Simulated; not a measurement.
# RbZnCl3 (model structure): convergence and level of theory in optics, part 2 of 2

Settings are changed, step by step, from a base run on RbZnCl3 (model structure). The cell was made here by substitution or stacking, whether or not such a phase is known. It was built so: All F replaced by Cl and K replaced by Rb in the Pm-3m structure of KZnF3.

DFT, PBE, plane-wave PAW, default files, scalar-relativistic, independent-particle optical response without local fields.

So far, electronic dielectric constant ε∞, mean over x, y and z (by symmetry where fewer were run): step 3 (spectrum, PBE, no local fields) 3.89; step 6 (static response, r2SCAN) 3.29.

### Step 7. Norm-conserving files

Norm-conserving potentials need a higher cutoff and treat the core region otherwise than PAW, so they check the potentials.

This step: DFT, PBE, plane waves, norm-conserving files, scalar-relativistic, independent-particle optical response without local fields.

The input, input.yaml:

```yaml
crystal:
  lattice:
    - [5.0087695717, 0.0, 0.0]
    - [0.0, 5.0087695717, 0.0]
    - [0.0, 0.0, 5.0087695717]
  atoms:
    - { symbol: Rb, position: [0.0, 0.0, 0.0] }
    - { symbol: Zn, position: [0.5, 0.5, 0.5] }
    - { symbol: Cl, position: [0.5, 0.0, 0.5] }
    - { symbol: Cl, position: [0.0, 0.5, 0.5] }
    - { symbol: Cl, position: [0.5, 0.5, 0.0] }
kpoints:
  mp_grid: { grid: [5, 5, 5] }
scf:
  occupations: { method: fixed }
hamiltonian:
  xc: pbe
  pseudopotentials: { kind: nc }
output:
  optics:
    e_range: [0, 20]
    de: 0.05
    sigma: 0.2
    nscf_kmesh: { grid: [6, 6, 6] }
    bands: auto
```

On the command line:

```
$ dft run input.yaml --threads 2 --pin off --max-ram 5120MiB --backend cpu --events-out ev --progress --plain --runs-dir out
```

Numbers of over 12 decimals in the logs are rounded to 6 here.

The log of the run:

```text
[...]
Crystal: 5 atoms, lattice volume = 125.659 Å³
Basis set: ecut = 1142.878222 eV, 11067 PW (Γ)
Bands: 30, of which v1, the nominal top of the filled ones, is band 25 counted from 1 (24 counted from 0)
[...]
k-points: 10 of 125
[...]
SCF 1 converged in 8 iterations: F = -7767.971453 eV  dr2 = 9.73e-9
[...]
SCF converged after 8 iterations
Free energy (F): -7767.971453 eV
[...]
Fermi energy:    3.333083 eV
[...]
(head of the table of spectra)
# eps_inf(xx yy zz) = 3.897912 3.897912 3.897912
# eps_inf_bands = all
# eps_inf_summed_bands(xx yy zz) = 3.877174 3.877174 3.877174
# eps_inf_completed(xx yy zz) = 3.897912 3.897912 3.897912
# k_sum = mesh_cells
# eps2_relative_error = 0.0004
# eps_inf_relative_error = 0.0038
# f_sum_n_eff(xx yy zz) = 31.045384 31.045384 31.045384 of n_electrons = 50.000000
# f_sum_n_eff_momentum_only(xx yy zz) = 39.903757 39.903757 39.903757
# n_bands = 115
# n_bands_set_by = photon_energy
# valid_up_to_ev = 40.616805
# evaluated_top_ev = 168.950000
# band_completion = completed
# lanczos_steps = 10
# wanted_up_to_ev = 30.450125
# change_inside_cells = 0.0001 (estimated)
```

Elapsed: 44 s, on 2 threads of AMD EPYC 9R45, shared host; peak memory 2 GiB; 87 s of CPU time.

Numbers from this step:

| Quantity | Value |
| --- | --- |
| electronic dielectric constant ε∞, mean over x, y and z (by symmetry where fewer were run) | 3.898 |
| absorption onset, first axis (α over 10⁴ cm⁻¹, or the direct gap if that lies higher) | 1.837 eV |
| main peak of Im epsilon, first axis | 9.328 eV |
| photocurrent from vertical transitions in a film 500 nm thick on a perfect mirror (two passes), AM1.5G, no front reflection, all carriers collected | 17.79 mA/cm² |
| least direct gap on the mesh | 1.808 eV |
| bands summed | 115 |
| spectra valid up to | 40.62 eV |
| program's estimate of the k-sum error in Im epsilon | 0.04 % |
| electrons in the f-sum | 31.05 |

The Im ε has structure finer than the step of the table below, so its rows give means over 1 eV, whole bins alone (the curve runs from 0 to 20 eV). Peaks (eV: height): base run 5.5: 2.81, 9.3: 4.88, 11.9: 3.65, 17.4: 2.12; norm-conserving files 5.6: 2.79, 9.3: 4.89, 11.9: 3.68, 17.4: 2.16.

The runs together. Im ε against photon energy; means over each step:

| photon energy (eV) | base run | norm-conserving files |
| --- | --- | --- |
| 1 | 2.0e-4 | 2.0e-4 |
| 2 | 0.389 | 0.386 |
| 3 | 0.732 | 0.726 |
| 4 | 0.885 | 0.873 |
| 5 | 2.19 | 2.16 |
| 6 | 2.47 | 2.48 |
| 7 | 2.44 | 2.43 |
| 8 | 3.49 | 3.51 |
| 9 | 4.37 | 4.38 |
| 10 | 3.41 | 3.44 |
| 11 | 2.61 | 2.64 |
| 12 | 3.19 | 3.21 |
| 13 | 1.93 | 1.95 |
| 14 | 1.36 | 1.38 |
| 15 | 1.35 | 1.37 |
| 16 | 1.70 | 1.72 |
| 17 | 2.01 | 2.03 |
| 18 | 1.70 | 1.74 |
| 19 | 1.12 | 1.14 |

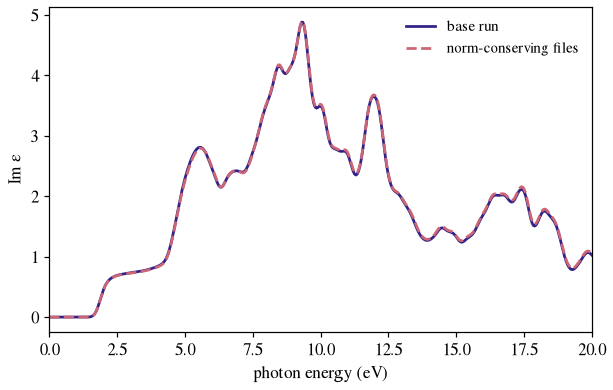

Im ε against photon energy.

ε∞ goes from 3.89 to 3.90, the least direct gap stays at 1.81 eV, the onset hardly moves (1.834 to 1.837 eV) and the main peak hardly moves (9.325 to 9.328 eV), at 2.4 times the base run's time.

### Step 8. Cost and result

Missteps, static runs and runs along another axis are left out of this table.

Times are for 2 threads of AMD EPYC 9R45, shared host. The runs compared:

| no. | run | least direct gap on the mesh (eV) | electronic dielectric constant ε∞, mean over x, y and z (by symmetry where fewer were run) | time | memory (GiB) |
| --- | --- | --- | --- | --- | --- |
| 1 | spectrum | 1.806 | 3.887 | 19 s | 0.98 |
| 2 | sum at the mesh points, shifted, 5×5×5 (k not converged) | 2.447 | 3.885 | 3.8 s | 0.46 |
| 3 | spin-orbit coupling | 1.758 | 3.889 | 2.4 min | 2.0 |
| 4 | norm-conserving files | 1.808 | 3.898 | 44 s | 2.0 |

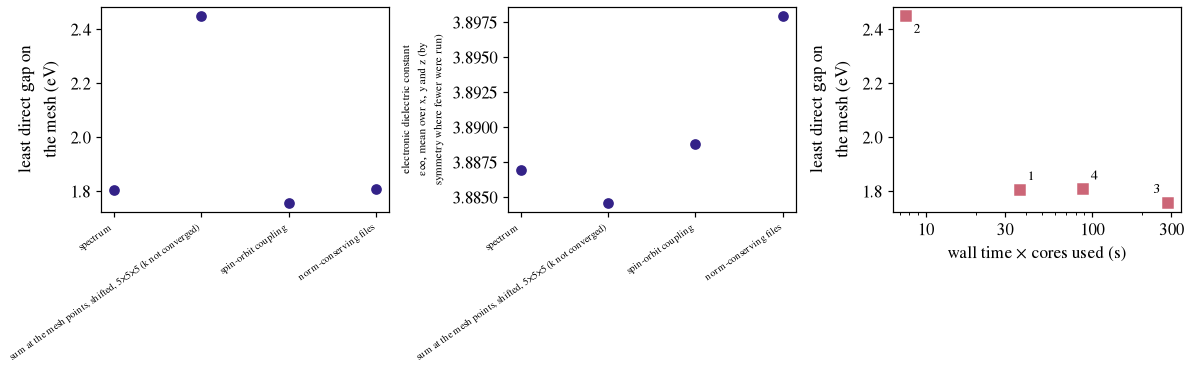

The series as plots; the last panel sets the first result against cost, with the runs numbered as in the table.

### Step 9. What came out

| Property | Result |
| --- | --- |
| electronic dielectric constant ε∞, mean over x, y and z (by symmetry where fewer were run) (independent particles) | 3.89 |
| absorption onset, first axis (α over 10⁴ cm⁻¹, or the direct gap if that lies higher) | 1.83 eV |
| main peak of Im epsilon, first axis | 9.32 eV |
| photocurrent from vertical transitions in a film 500 nm thick on a perfect mirror (two passes), AM1.5G, no front reflection, all carriers collected | 17.8 mA/cm² |
| electronic dielectric constant ε∞, mean over x, y and z (by symmetry where fewer were run) (static response, r2SCAN) | 3.29 |

In words: ε∞ changes by under 1 % in “norm-conserving files”, “sum at the mesh points, shifted, 5×5×5” and “spin-orbit coupling”. The absorption coefficient passes 10⁴ cm⁻¹ at 1.83 eV, inside the visible range. Across the runs of step 8 the least direct gap on the mesh runs from 1.76 eV (spin-orbit coupling) to 2.45 eV (sum at the mesh points, shifted, 5×5×5 (k not converged)), while the wall time spans a factor of 38. In the base spectrum excitons and phonon-assisted transitions are missing, and so are local fields; PBE gaps are as a rule too small, which pulls the onset down and ε∞ up. In the base run ε includes the program's bounded estimate of what the bands above those summed add.

[Logs are printed without paths, hosts, clocks, repeated set-up lines and the standing remarks that a program may print on its own settings, such as how far it seeks lower states.]

[Hosts, paths, dates, database ids (printed as entryN), source tags and the programs' standing remarks are cut or masked in the printed files.]
